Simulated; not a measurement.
# GdBi (Fm-3m): the volume at zero pressure

Where does the pressure of GdBi (Fm-3m) vanish?

Computed with an electronic-structure code (DFT PBE+U (U_eff = 6 eV on Gd 4f), scalar-relativistic, plane waves, PAW, unless a step's input says otherwise).

These runs use a low cutoff (300 eV) and a coarse mesh on purpose, to show what cheap settings give: their numbers aren't properties of the material.

**1. The starting structure**

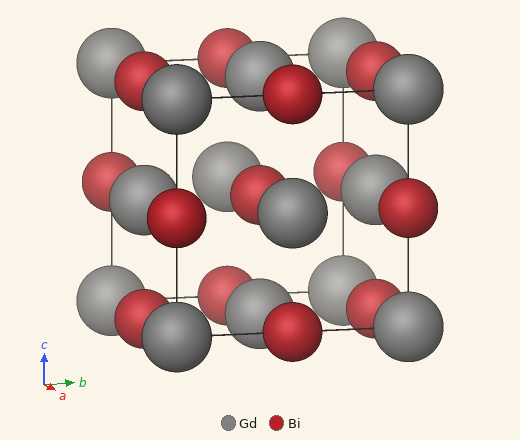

Start, viewed slightly off an axis; gadolinium grey, bismuth red. Atoms on the faces are drawn again on the opposite ones. The cell drawn here is the conventional one.

As a file:

```cif
data_structure
_symmetry_space_group_name_H-M 'P 1'
_symmetry_Int_Tables_number 1
_cell_length_a 4.5172
_cell_length_b 4.5172
_cell_length_c 4.5172
_cell_angle_alpha 60.000
_cell_angle_beta 60.000
_cell_angle_gamma 60.000
_cell_volume 65.18
loop_
_atom_site_label
_atom_site_type_symbol
_atom_site_fract_x
_atom_site_fract_y
_atom_site_fract_z
_atom_site_occupancy
Gd1 Gd 0.00000 0.00000 0.00000 1
Bi1 Bi 0.50000 0.50000 0.50000 1
```

The moments start at Gd 7.00 μB.

**2. First run, at the start cell**

File input.yaml:

```yaml
crystal:
  lattice:
    - [0.0, 3.1941487437, 3.1941487437]
    - [3.1941487437, 0.0, 3.1941487437]
    - [3.1941487437, 3.1941487437, 0.0]
  atoms:
    - { symbol: Gd, position: [0.0, 0.0, 0.0], spin: 7.0 }
    - { symbol: Bi, position: [0.5, 0.5, 0.5] }
basis:
  ecutwfc: 300
  ecutrho_ratio: 4
kpoints:
  mp_grid: { grid: [4, 4, 4] }
hamiltonian:
  xc: pbe
  hubbard: { sites: [{ species: Gd, l: f, u_eff: 6.0 }] }
scf:
  occupations: { method: gaussian, width: 0.05 }
output:
  forces: true
  stress: true
  eigenvalues: true
  populations: true
  hubbard: { sites: [{ species: Gd, l: f }] }
magnetization:
  spin_polarized: true
```

Run with:

```sh
> dft run input.yaml --threads 2 --pin off --max-ram 5120MiB --backend cpu --events-out ev --progress --plain --runs-dir out
```

Log:

```text
Warning: basis.ecutwfc = 300 eV is below the records' recommended 420 eV, and the density's cutoff is lower with it unless basis.ecutrho_ratio is high enough to keep the records' density cutoff: compare with a run at a higher cutoff
Warning: basis.ecutrho_ratio = 4 (ecutrho = 1200 eV) is below the records' recommended 1680 eV
Warning: RAYON_NUM_THREADS=2 ignored (pool sized by the plan → 2); use --threads N
Gd: projections on atomic orbitals take those of the free atom [Kr 4d10] 4f7 5s2 5p6 5d1 6s2, of charge +0.00 (hamiltonian.pseudopotentials.projection_atoms); the dataset's partial waves leave at most 2.5e-4 of an orbital's norm unspanned inside its sphere
Bi: projections on atomic orbitals take those of the free atom [Xe 4f14] 5d10 6s2 6p3, of charge +0.00 (hamiltonian.pseudopotentials.projection_atoms); the dataset's partial waves leave at most 4.7e-5 of an orbital's norm unspanned inside its sphere
Engine: dft, x86_64-unknown-linux-gnu
Pseudopotentials: kind: paw
Pseudopotential: Gd, paw, valence charge 18, recommended cutoff 420 eV (normal), Gd.paw
Pseudopotential: Bi, paw, valence charge 15, recommended cutoff 420 eV (normal), Bi.paw
Functional definition: PBE
  parameter kappa = 0.804
  parameter beta = 0.06672455060314922
  exchange = pbe_x(kappa = kappa, mu = beta*pi^2/3)
  correlation = pbe_c(beta = beta)
Crystal: 2 atoms, lattice volume = 65.177 Å³
Basis set: ecut = 300 eV, 749 PW (Γ), exchange–correlation on 54×54×54 points (8 copies of the dense FFT grid, shifted against one another)
Bands: 24, of which v1, the nominal top of the filled ones, is band 17 counted from 1 (16 counted from 0)
Symmetry: 48 space group operations
Space group: Fm-3m (ITA 225), of the structure as read, at distance tolerance 4.0e-5 Å
Magnetic group: BNS 225.116 (UNI 1618), of the structure as read, at distance tolerance 4.0e-5 Å
k-points: 8 of 64
Non-local potential: Gd, projectors of the file, l = 0: 3, l = 1: 2, l = 2: 2, l = 3: 3
Non-local potential: Bi, projectors of the file, l = 0: 2, l = 1: 2, l = 2: 2, l = 3: 2
PAW form: soft (Blöchl's): semilocal exchange-correlation on the pseudo side does not see the compensation charge
PAW one-centre angular grid: Gd, 590 points (default); XC on 64 Gauss nodes
PAW one-centre angular grid: Bi, 590 points (default); XC on 64 Gauss nodes
Initial density: superposition of atomic densities (chi_scale 0.1, normalization cell, long waves kept (reshape's long-wave potential 0.00 eV rms))
Starting moments: Σ|m| = 7 μB on 1 of 2 sites
Initial wavefunctions: pseudopotential atomic-orbital guess
Functional: x = pbe(κ = 0.804, μ = 0.2195149727645171), c = pbe(β = 0.06672455060314922)
SCF iter   1: F=—  HF=-21729.704571 eV  |F-HF|=—  |Δ(HF+E_count)|=         —  Δρ=2.79e-2 (↑2.79e-2 ↓2.50e-2)  dr2=1.18e0  dr2_m=2.30e-1  M=7.067 μB ∫|m|=7.123 μB  β_m=0.30  ethr=3.10e-3  ⟨swp⟩=4.6  Hψ=1384  notcnv=0
Mixer restart at iter 1: flushing history
preconditioner: auto → Kerker (q_TF=auto, 2.436 Å⁻¹)  [metal: Δε(μ)=0.034 eV  Ē_g=15.650 eV  σ=0.050 eV  W_gap=0.36  n_scr=14 (ndim 8)  ℏωp=25.6 eV  f_vac=0.000  D(μ)=1.28/eV (n_scr^D=8)]
spin=Collinear: Kerker preconditioning applied to the charge; magnetization (m = ρ↑ − ρ↓) channel mixes plain (no charge-response kernel on spin).
SCF iter   2: F=—  HF=-21729.579830 eV  |F-HF|=—  |Δ(HF+E_count)|=   1.25e-1  Δρ=2.20e-2 (↑1.93e-2 ↓2.20e-2)  dr2=4.99e-1  dr2_m=1.60e-1  M=7.054 μB ∫|m|=7.143 μB  β_m=0.65  ethr=3.10e-3  ⟨swp⟩=2.0  Hψ=590  notcnv=0  defer=7
SCF iter   3: F=—  HF=-21729.984504 eV  |F-HF|=—  |Δ(HF+E_count)|=   4.05e-1  Δρ=6.82e-3 (↑5.59e-3 ↓6.82e-3)  dr2=9.24e-3  dr2_m=1.96e-2  M=7.014 μB ∫|m|=7.191 μB  β_m=0.74  ethr=1.51e-3  ⟨swp⟩=2.4  Hψ=731  notcnv=0  defer=15
SCF iter   4: F=—  HF=-21730.037844 eV  |F-HF|=—  |Δ(HF+E_count)|=   5.33e-2  Δρ=2.27e-3 (↑1.68e-3 ↓2.27e-3)  dr2=1.17e-2  dr2_m=9.49e-5  M=7.003 μB ∫|m|=7.191 μB  β_m=0.75  ethr=2.80e-5  ⟨swp⟩=2.6  Hψ=858  notcnv=0  defer=14
SCF iter   5: F=—  HF=-21730.037074 eV  |F-HF|=—  |Δ(HF+E_count)|=   7.70e-4  Δρ=9.46e-4 (↑5.88e-4 ↓9.46e-4)  dr2=2.03e-3  dr2_m=3.28e-5  M=7.002 μB ∫|m|=7.190 μB  β_m=0.86  ethr=2.80e-5  ⟨swp⟩=2.1  Hψ=666  notcnv=0  defer=14
SCF iter   6: F=—  HF=-21730.036808 eV  |F-HF|=—  |Δ(HF+E_count)|=   2.66e-4  Δρ=1.59e-4 (↑1.21e-4 ↓1.59e-4)  dr2=5.92e-5  dr2_m=1.45e-6  M=7.002 μB ∫|m|=7.189 μB  β_m=0.93  ethr=6.16e-6  ⟨swp⟩=2.0  Hψ=720  notcnv=0  defer=14
SCF iter   7: F=—  HF=-21730.036819 eV  |F-HF|=—  |Δ(HF+E_count)|=   1.18e-5  Δρ=5.26e-5 (↑1.85e-5 ↓5.26e-5)  dr2=1.88e-6  dr2_m=3.32e-7  M=7.002 μB ∫|m|=7.189 μB  β_m=0.96  ethr=1.79e-7  ⟨swp⟩=2.1  Hψ=663  notcnv=0  defer=14
SCF iter   8: F=—  HF=-21730.036821 eV  |F-HF|=—  |Δ(HF+E_count)|=   1.74e-6  Δρ=8.51e-6 (↑7.95e-6 ↓8.51e-6)  dr2=1.61e-7  dr2_m=3.77e-10  M=7.002 μB ∫|m|=7.189 μB  β_m=0.98  ethr=5.69e-9  ⟨swp⟩=2.0  Hψ=643  notcnv=0  defer=14
SCF iter   9: F=-21730.036821 eV  HF=-21730.036821 eV  |F-HF|=8.44e-9  |Δ(HF+E_count)|=   1.74e-7  Δρ=2.10e-6 (↑1.80e-6 ↓2.10e-6)  dr2=1.22e-8  dr2_m=1.53e-10  M=7.002 μB ∫|m|=7.189 μB  ethr=3.03e-10  ⟨swp⟩=6.1  Hψ=1552  notcnv=0
SCF 1 converged in 9 iterations: F = -21730.036821 eV  dr2 = 1.22e-8
SCF converged after 9 iterations
Magnetization: 7.0018 μB (20.0009 up, 12.9991 down)
Absolute magnetization: 7.1902 μB (∫|ρ↑−ρ↓|, with the PAW one-centre terms)
Spin contamination: 0.0135 ħ² per cell (⟨S²⟩ above its minimum at these occupations)
Per-site moments (μB) at R_I (Å): [(7.05189708873984, 1.31758635677625), (-0.06831458931335767, 1.31758635677625)]
Free energy (F): -21730.036821 eV
Harris-Foulkes:  -21730.036821 eV  (|F-HF|=8.44e-9)
Internal energy: -21730.036660 eV  (E = F + TS)
E sigma→0 (E₀):  -21730.036741 eV
Entropy (-TS):   -0.000161 eV (-0.081 meV/atom)
Fermi energy:    11.394859 eV
--- Per-component energies (eV) ---
  E_band       = -156.260035
  E_kinetic    = 708.672173
  E_local      = -3674.284407  (includes V_loc(G=0)·N_el)
  E_nonlocal   = 846.429888
  E_hartree    = 1389.156591
  E_xc         = -385.015253
  E_vxc        = -398.041854  (∫ρ·V_xc dr)
  E_hubbard    = 0.081680  (on-site DFT+U / exact-exchange correction)
  E_vhub       = -20.902968  (the Hubbard potential's part of the band-sum identity)
  E_paw        = -17115.023803  (= ΣΔE_a)
  E_vpaw       = -396.441259  (= ΣTr[D̂ρ^β])
  E_aug_tail   = -0.001471  (compensation charges beyond the density's cutoff)
  E_ewald      = -3500.052059
  E_smearing   = -0.000161  (= −TS)
  E_closure    = -0.000000  (closes the sum)
  Σ components = -21730.036821   (vs F -21730.036821, Δ=0.00e0)
--- Forces (eV/Å), atoms counted from 1 ---
  atom   1  Gd    -0.00000000     0.00000000     0.00000000
  atom   2  Bi     0.00000000    -0.00000000    -0.00000000
  max |Σ_I F_I| component: 1.93e-28 eV/Å
--- Stress (GPa, compression-positive) ---
        0.447640       0.000000       0.000000
        0.000000       0.447640       0.000000
        0.000000      -0.000000       0.447640
  P = ⅓ Tr σ = 0.4476 GPa (4.476 kbar)
--- Band table (eV; the first three rows and the last of 16) ---
  k-point 0 ↑: bands = ["-34.5141", "-11.7760", "-11.7760", "-11.7760", "-10.4602", "-10.4602", "-10.4065", "-10.4065", "-10.4065", "0.4587", "2.5839", "2.5856", "2.5856", "2.5856", "2.5878", "2.5878", "2.5878", "12.2756", "12.2756", "12.2756", "12.4416", "12.4416", "12.4416", "12.9255"]
  k-point 1 ↑: bands = ["-34.5129", "-11.8259", "-11.8215", "-11.8215", "-10.4154", "-10.4154", "-10.4016", "-10.4014", "-10.4014", "0.9044", "2.5652", "2.5703", "2.5703", "2.5780", "2.5803", "2.5803", "2.6031", "9.0340", "10.4061", "10.4061", "12.8360", "12.9427", "12.9427", "15.7635"]
  k-point 2 ↑: bands = ["-34.5116", "-11.8734", "-11.8634", "-11.8634", "-10.4023", "-10.4023", "-10.3940", "-10.3627", "-10.3627", "1.4217", "2.5709", "2.5742", "2.5742", "2.5760", "2.5808", "2.5808", "2.6966", "7.3443", "9.6193", "9.6193", "13.7832", "13.7832", "14.0288", "14.5814"]
  k-point 7 ↓: bands = ["-31.3606", "-10.5585", "-10.4729", "-10.4251", "-10.4251", "-10.4100", "-9.5529", "-9.5529", "-9.4373", "1.3861", "9.3737", "9.3955", "9.3955", "13.5452", "13.5452", "13.8123", "13.8123", "13.8264", "13.8711", "13.8712", "14.3785", "14.3785", "14.6374", "15.4268"]
Occupation matrices written to <dir>
--- Löwdin populations: 2 sites ---
  site symbol       q [e]    m [muB]
     0     Gd     17.5128     7.1189
     1     Bi     15.4429    -0.1226
  spilling = 0.001342 (of n_electrons = 33.000000)
--- Occupation matrices: 1 shell (run DFT+U table (all-electron-ortho-atomic); ε = 3.05e-4) ---
  Gd0 f_4F: site group Oh (m-3m)
  Gd0 f_4F up     Tr n = 6.9974  λ = 1.000 1.000 1.000 1.000 1.000 1.000 1.000  [7× z3 0.14 (T1u 0.43) T1u(0.43)]
  Gd0 f_4F dn     Tr n = 0.0247  λ = 0.000 0.003 0.003 0.003 0.006 0.006 0.006  [xyz 1.00 (A2u 1.00) A2u(1.00) | 3× z(x2-y2) 0.33 (T2u 1.00) T2u(1.00) | 3× z3 0.33 (T1u 1.00) T1u(1.00)]
  Tr n, λ and their labels are of the run-group-symmetrised matrices; stabiliser: 48 of 96 elements of G0×{1,Θ} (closed), max defect 3.9e-15 at τ = 6.5e-5
```

It took 3 s on 2 threads of Intel Xeon at 2.70GHz, shared host; peak memory 0.41 GiB.

This gives: volume 32.589 Å³/atom, pressure 0.45 GPa, metallic, moments in the atoms' spheres Gd 7.05; Bi -0.07 μB.

**3. The same volume, run 2**

Edit input.yaml of step 2 so:

```diff
@@ -12,3 +12,3 @@
 kpoints:
-  mp_grid: { grid: [4, 4, 4] }
+  mp_grid: { grid: [6, 6, 6] }
 hamiltonian:
@@ -18,2 +18,3 @@
   occupations: { method: gaussian, width: 0.05 }
+  lower_state_search: "off"
 output:
@@ -26 +27,7 @@
   spin_polarized: true
+checkpoint:
+  read: start.run
+  write: ck
+  compress: false
+  write_wavefunctions: false
+  write_every: 100000
```

It reads its starting density from start.run, saved by an earlier run on this cell.

Run with:

```sh
> dft run input.yaml --threads 2 --pin off --max-ram 5120MiB --backend cpu --events-out ev --progress --plain --runs-dir out
```

Log:

```text
Warning: basis.ecutwfc = 300 eV is below the records' recommended 420 eV, and the density's cutoff is lower with it unless basis.ecutrho_ratio is high enough to keep the records' density cutoff: compare with a run at a higher cutoff
Warning: basis.ecutrho_ratio = 4 (ecutrho = 1200 eV) is below the records' recommended 1680 eV
Warning: RAYON_NUM_THREADS=2 ignored (pool sized by the plan → 2); use --threads N
Gd: projections on atomic orbitals take those of the free atom [Kr 4d10] 4f7 5s2 5p6 5d1 6s2, of charge +0.00 (hamiltonian.pseudopotentials.projection_atoms); the dataset's partial waves leave at most 2.5e-4 of an orbital's norm unspanned inside its sphere
Bi: projections on atomic orbitals take those of the free atom [Xe 4f14] 5d10 6s2 6p3, of charge +0.00 (hamiltonian.pseudopotentials.projection_atoms); the dataset's partial waves leave at most 4.7e-5 of an orbital's norm unspanned inside its sphere
[... 9 set-up lines as earlier in the session ...]
Crystal: 2 atoms, lattice volume = 65.177 Å³
Basis set: ecut = 300 eV, 749 PW (Γ), exchange–correlation on 54×54×54 points (8 copies of the dense FFT grid, shifted against one another)
Bands: 24, of which v1, the nominal top of the filled ones, is band 17 counted from 1 (16 counted from 0)
[... 2 set-up lines as earlier in the session ...]
Magnetic group: BNS 225.116 (UNI 1618), of the structure as read, at distance tolerance 4.0e-5 Å
k-points: 16 of 216
[... 5 set-up lines as earlier in the session ...]
Initial density: read from a saved state, or passed on in memory by an earlier SCF of this step, an earlier step, the calling program or the single point that the run made first
Stability of the state it starts from, as read at its close in the collinear treatment: not read negative (Ritz values of 1 − χ₀K, real part plus size of imaginary part, from 0.84 to 0.94, by its mixing steps under the symmetry group of the SCF that read it); its run was given moments
Starting moments: Σ|m| = 7 μB on 1 of 2 sites; this step starts from the density that it was given
[... 2 set-up lines as earlier in the session ...]
iter 1 solved again at ethr=5.63e-7 eV; its pass at ethr=3.10e-3 eV (dr2=1.86e-4 eV) is discarded
SCF iter   1: F=—  HF=-21730.068540 eV  |F-HF|=—  |Δ(HF+E_count)|=         —  Δρ=5.47e-4 (↑5.47e-4 ↓4.12e-4)  dr2=2.45e-4  dr2_m=1.14e-4  M=7.049 μB ∫|m|=7.214 μB  β_m=0.30  ethr=5.63e-7  ⟨swp⟩=3.0  Hψ=4772  notcnv=0
preconditioner: auto → none  [insulator: Δε(μ)=0.267 eV  Ē_g=16.897 eV  σ=0.050 eV  W_gap=0.63  n_scr=14 (ndim 8)  ℏωp=25.6 eV  f_vac=0.000  D(μ)=0.91/eV (n_scr^D=0)  ε∞_Penn≈3.3]
SCF iter   2: F=—  HF=-21730.068651 eV  |F-HF|=—  |Δ(HF+E_count)|=   1.12e-4  Δρ=3.63e-4 (↑3.63e-4 ↓3.10e-4)  dr2=3.58e-5  dr2_m=6.17e-5  M=7.050 μB ∫|m|=7.216 μB  β_m=0.44  ethr=5.63e-7  ⟨swp⟩=2.0  Hψ=957  notcnv=0
SCF iter   3: F=—  HF=-21730.068831 eV  |F-HF|=—  |Δ(HF+E_count)|=   1.79e-4  Δρ=1.58e-4 (↑1.58e-4 ↓1.46e-4)  dr2=3.14e-6  dr2_m=1.31e-5  M=7.052 μB ∫|m|=7.220 μB  β_m=0.53  ethr=1.08e-7  ⟨swp⟩=2.0  Hψ=1143  notcnv=0
SCF iter   4: F=—  HF=-21730.068888 eV  |F-HF|=—  |Δ(HF+E_count)|=   5.77e-5  Δρ=5.68e-5 (↑4.83e-5 ↓5.68e-5)  dr2=4.22e-7  dr2_m=1.58e-6  M=7.052 μB ∫|m|=7.223 μB  β_m=0.58  ethr=9.51e-9  ⟨swp⟩=2.3  Hψ=1305  notcnv=0
SCF iter   5: F=—  HF=-21730.068896 eV  |F-HF|=—  |Δ(HF+E_count)|=   7.98e-6  Δρ=2.69e-5 (↑2.02e-5 ↓2.69e-5)  dr2=5.29e-8  dr2_m=3.30e-7  M=7.053 μB ∫|m|=7.224 μB  β_m=0.77  ethr=3.03e-10  ⟨swp⟩=7.4  Hψ=3707  notcnv=0
SCF iter   6: F=-21730.068898 eV  HF=-21730.068898 eV  |F-HF|=3.07e-8  |Δ(HF+E_count)|=   1.74e-6  Δρ=6.11e-6 (↑4.77e-6 ↓6.11e-6)  dr2=1.51e-8  dr2_m=1.45e-8  M=7.053 μB ∫|m|=7.225 μB  ethr=1.60e-10  ⟨swp⟩=5.9  Hψ=3375  notcnv=0
SCF 1 converged in 6 iterations: F = -21730.068898 eV  dr2 = 1.51e-8
SCF converged after 6 iterations
Magnetization: 7.0526 μB (20.0263 up, 12.9737 down)
Absolute magnetization: 7.2271 μB (∫|ρ↑−ρ↓|, with the PAW one-centre terms)
Spin contamination: 0.0160 ħ² per cell (⟨S²⟩ above its minimum at these occupations)
Per-site moments (μB) at R_I (Å): [(7.0720412427832855, 1.31758635677625), (-0.06882669432914858, 1.31758635677625)]
Free energy (F): -21730.068898 eV
Harris-Foulkes:  -21730.068898 eV  (|F-HF|=3.07e-8)
Internal energy: -21730.067849 eV  (E = F + TS)
E sigma→0 (E₀):  -21730.068374 eV
Entropy (-TS):   -0.001049 eV (-0.524 meV/atom)
Fermi energy:    11.347371 eV
--- Per-component energies (eV) ---
  E_band       = -156.414928
  E_kinetic    = 708.644774
  E_local      = -3674.256432  (includes V_loc(G=0)·N_el)
  E_nonlocal   = 846.500605
  E_hartree    = 1389.113519
  E_xc         = -385.049112
  E_vxc        = -398.080241  (∫ρ·V_xc dr)
  E_hubbard    = 0.079791  (on-site DFT+U / exact-exchange correction)
  E_vhub       = -20.904794  (the Hubbard potential's part of the band-sum identity)
  E_paw        = -17115.047467  (= ΣΔE_a)
  E_vpaw       = -396.552399  (= ΣTr[D̂ρ^β])
  E_aug_tail   = -0.001470  (compensation charges beyond the density's cutoff)
  E_ewald      = -3500.052059
  E_smearing   = -0.001049  (= −TS)
  E_closure    = -0.000000  (closes the sum)
  Σ components = -21730.068898   (vs F -21730.068898, Δ=0.00e0)
--- Forces (eV/Å), atoms counted from 1 ---
  atom   1  Gd    -0.00000000     0.00000000    -0.00000000
  atom   2  Bi     0.00000000    -0.00000000     0.00000000
  max |Σ_I F_I| component: 1.82e-28 eV/Å
--- Stress (GPa, compression-positive) ---
        0.356138      -0.000000      -0.000000
        0.000000       0.356138       0.000000
       -0.000000       0.000000       0.356138
  P = ⅓ Tr σ = 0.3561 GPa (3.561 kbar)
--- Band table (eV; the first three rows and the last of 32) ---
  k-point 0 ↑: bands = ["-34.5107", "-11.7743", "-11.7743", "-11.7743", "-10.4747", "-10.4747", "-10.4213", "-10.4213", "-10.4213", "0.4475", "2.5819", "2.5851", "2.5851", "2.5851", "2.5867", "2.5867", "2.5867", "12.2633", "12.2633", "12.2633", "12.4340", "12.4340", "12.4340", "12.9222"]
  k-point 1 ↑: bands = ["-34.5102", "-11.8001", "-11.7976", "-11.7976", "-10.4519", "-10.4519", "-10.4203", "-10.4197", "-10.4197", "0.6627", "2.5657", "2.5700", "2.5700", "2.5757", "2.5757", "2.5848", "2.5895", "10.1064", "10.9890", "10.9890", "12.6250", "12.6250", "12.6640", "14.6893"]
  k-point 2 ↑: bands = ["-34.5089", "-11.8483", "-11.8417", "-11.8417", "-10.4189", "-10.4189", "-10.4131", "-10.3981", "-10.3981", "1.1434", "2.5682", "2.5769", "2.5781", "2.5781", "2.5837", "2.5837", "2.6352", "8.1385", "9.9667", "9.9667", "13.1175", "13.3016", "13.3016", "16.0384"]
  k-point 15 ↓: bands = ["-31.3469", "-10.5498", "-10.4866", "-10.4424", "-10.4317", "-10.4243", "-9.5528", "-9.5239", "-9.4448", "1.3305", "9.1495", "9.6768", "9.8035", "12.9106", "13.7520", "13.8127", "13.8234", "13.8272", "13.8765", "13.8915", "14.0871", "14.6135", "14.9541", "15.4502"]
Occupation matrices written to <dir>
--- Löwdin populations: 2 sites ---
  site symbol       q [e]    m [muB]
     0     Gd     17.5244     7.1727
     1     Bi     15.4305    -0.1268
  spilling = 0.001364 (of n_electrons = 33.000000)
--- Occupation matrices: 1 shell (run DFT+U table (all-electron-ortho-atomic); ε = 1.83e-4) ---
  Gd0 f_4F: site group Oh (m-3m)
  Gd0 f_4F up     Tr n = 6.9974  λ = 1.000 1.000 1.000 1.000 1.000 1.000 1.000  [7× z3 0.14 (T1u 0.43) T1u(0.43)]
  Gd0 f_4F dn     Tr n = 0.0241  λ = 0.000 0.002 0.002 0.002 0.006 0.006 0.006  [xyz 1.00 (A2u 1.00) A2u(1.00) | 3× z(x2-y2) 0.33 (T2u 1.00) T2u(1.00) | 3× z3 0.33 (T1u 1.00) T1u(1.00)]
  Tr n, λ and their labels are of the run-group-symmetrised matrices; stabiliser: 48 of 96 elements of G0×{1,Θ} (closed), max defect 4.0e-15 at τ = 3.9e-5
```

It took 2.4 s on 2 threads of Intel Xeon at 2.70GHz, shared host; peak memory 0.39 GiB.

Read off: volume 32.589 Å³/atom, pressure 0.36 GPa, metallic, moments in the atoms' spheres Gd 7.07; Bi -0.07 μB.

[end of part 1 of 3]
